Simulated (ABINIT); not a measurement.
# Band structure of LiHF₂

LiHF₂ in the trigonal space group R3̄m; a = 2.934 Å and c = 13.100 Å. These bands were calculated in ABINIT with the LDA functional (a plane-wave cutoff of 980 eV). Dots are the computed points. Zero is the top of the valence band.

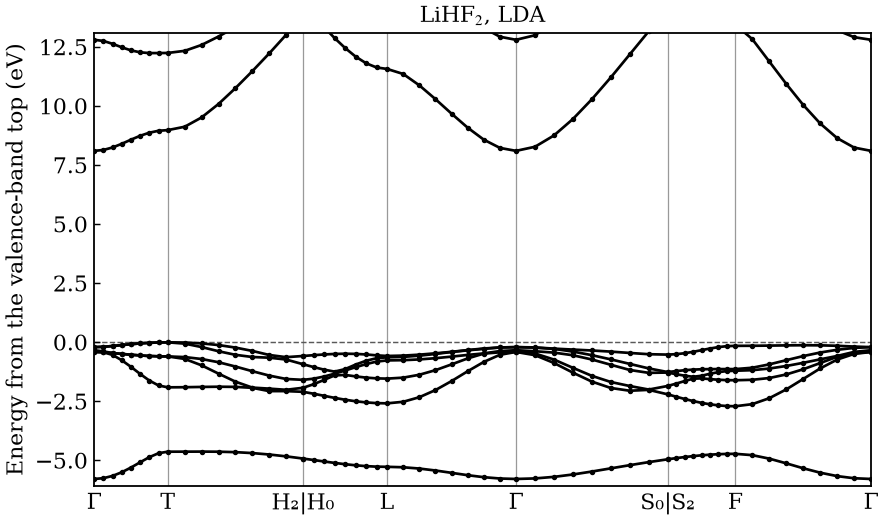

Along this path the valence-band top lies at T and the conduction-band bottom at Γ. That makes an indirect gap of 8.10 eV. Vertical transitions start at 8.31 eV, at Γ. The uppermost set of filled bands, five in number, spans 2.7 eV on these lines. A gap of 1.9 eV parts them from the next set. Gaps from LDA tend to fall short of measured ones, often by a third or more. The run says nothing on whether this crystal structure is the stable one.

| point | highest filled (eV) | lowest empty (eV) | difference (eV) |
| --- | --- | --- | --- |
| Γ | −0.20 | 8.10 | 8.31 |
| T | 0.00 | 8.98 | 8.98 |
| H₂ | −0.58 | 13.84 | 14.41 |
| H₀ | −0.58 | 13.84 | 14.41 |
| L | −0.58 | 11.57 | 12.15 |
| S₀ | −0.52 | 14.04 | 14.56 |
| S₂ | −0.52 | 14.04 | 14.56 |
| F | −0.15 | 13.45 | 13.59 |

Some of these levels lie outside the frame of the plot.

Measured cost of this study's runs, whether or not they are used above (ABINIT, LDA, LiHF2, 4 atoms, cutoff 36 Ha), all on 4 MPI ranks of Arm Neoverse V1, shared host:

| run | k-mesh | wall time |
| --- | --- | --- |
| SCF | 8×8×8 | 30 s |
| bands | – | 12 s |

Each time is that of one step. Some steps read the files of earlier runs, which need not all be listed here.
